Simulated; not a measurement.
**CrNi3: single-point calculation (part 1 of 2)**

CrNi3 (I4/mmm, 4 atoms in the cell), computed with DFT r2SCAN, scalar-relativistic, plane waves, PAW; levels and slopes on a dense k mesh at the converged density, spin-polarised.

The structure derives from a Materials Project entry. Figures and captions count atoms from 1; the log counts them from 0 in places.

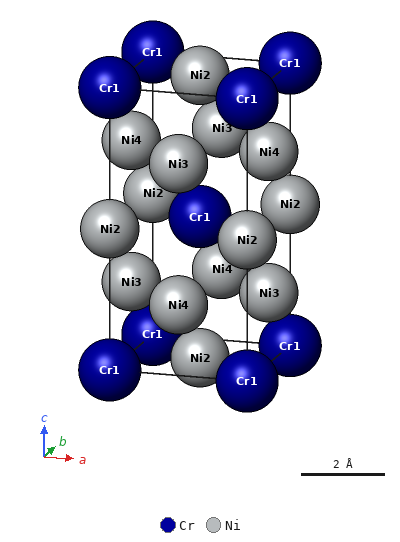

Figure 1. The input geometry (spheres-only view of the cell 2 times as large as that of the calculation, set on its symmetry axes, seen slightly off an axis; atoms are numbered from 1 in the order of the input).

**Key numbers**

```csv
quantity,value
outcome,converged
space group (tolerance 0.01 Å),I4/mmm (139)
electrons treated,68
free energy,−20918.4364 eV
Fermi energy,18.712 eV
net moment of the cell,1.75 μB
integrated absolute moment,3.11 μB
pressure,−0.07 GPa
largest force (length of the vector),under 0.001 eV/Å
hardware,"1 thread of Arm Neoverse N1, 98 GiB of memory available, shared host"
wall time,27 min
peak memory,2.1 GiB
```

**Notes**

The electronic state found may not be the lowest one. The program warns: the state was not tested for a lower one.

**Input**
```yaml
crystal:
  lattice:
    - [-1.74934456, 1.74934456, 3.5515891]
    - [1.74934456, -1.74934456, 3.5515891]
    - [1.74934456, 1.74934456, -3.5515891]
  atoms:
    - { symbol: Cr, position: [0.0, 0.0, 0.0], spin: 3.0 }
    - { symbol: Ni, position: [0.5, 0.5, 0.0] }
    - { symbol: Ni, position: [0.75, 0.25, 0.5] }
    - { symbol: Ni, position: [0.25, 0.75, 0.5] }
basis:
  ecutwfc: 500
kpoints:
  mp_grid: { grid: [16, 16, 16] }
hamiltonian:
  xc: r2scan
  pseudopotentials: { kind: paw }
scf:
  occupations: { method: gaussian, width: 0.05 }
output:
  forces: true
  eigenvalues: true
  eigenstates:
    nscf_kmesh: { grid: [24, 24, 24] }
    top_band: c6
    de_dk: true
    localisation: true
  stress: true
  populations: true
checkpoint:
  write: ck
  compress: false
  write_wavefunctions: false
  write_every: 100000
magnetization:
  spin_polarized: true
```

Launched with:
```bash
dft run input.yaml --threads 1 --pin off --max-ram 3072MiB --backend cpu --events-out ev --progress --plain --runs-dir out
```

**The program's output**
```
Engine: dft, aarch64-unknown-linux-gnu
Pseudopotentials: kind: paw
Pseudopotential: Cr, paw, valence charge 14, recommended cutoff 500 eV (meta_gga), Cr.paw
Pseudopotential: Ni, paw, valence charge 18, recommended cutoff 500 eV (meta_gga), Ni.paw
Functional definition: r2SCAN
  parameter k0 = 0.174
  parameter k1 = 0.065
  parameter a1 = 4.9479
  exchange = r2scan_x(k0 = k0, k1 = k1, a1 = a1)
  correlation = r2scan_c
Crystal: 4 atoms, lattice volume = 43.474 Å³
Basis set: ecut = 500 eV, 1073 PW (Γ), exchange–correlation on 128×128×128 points (64 copies of the dense FFT grid, shifted against one another)
Bands: 43, of which v1, the nominal top of the filled ones, is band 34 counted from 1 (33 counted from 0)
Symmetry: 16 space group operations
Space group: I4/mmm (ITA 139), of the structure as read, at distance tolerance 3.5e-5 Å
Magnetic group: BNS 139.531 (UNI 1191), of the structure as read, at distance tolerance 3.5e-5 Å
k-points: 349 of 4096
Non-local potential: Cr, projectors of the file, l = 0: 3, l = 1: 2, l = 2: 3, l = 3: 1
Non-local potential: Ni, projectors of the file, l = 0: 3, l = 1: 2, l = 2: 3, l = 3: 1
PAW form: soft (Blöchl's): semilocal exchange-correlation on the pseudo side does not see the compensation charge
PAW frozen core: Cr, regenerated for the run's functional (the file was generated under x = pbe(κ = 0.804, μ = 0.2195149727645171), c = pbe(β = 0.06672455060314922))
PAW frozen core: Ni, regenerated for the run's functional (the file was generated under x = pbe(κ = 0.804, μ = 0.2195149727645171), c = pbe(β = 0.06672455060314922))
PAW one-centre angular grid: Cr, 590 points (default); XC on 160 Gauss nodes
PAW one-centre angular grid: Ni, 590 points (default); XC on 160 Gauss nodes
Initial density: superposition of atomic densities (chi_scale 0.1, normalization cell)
Starting moments: Σ|m| = 3 μB on 1 of 4 sites
Initial wavefunctions: pseudopotential atomic-orbital guess
Functional: x = r2scan, c = r2scan; τ floored in thin density (d = 2e-4 eV/Å³)
```
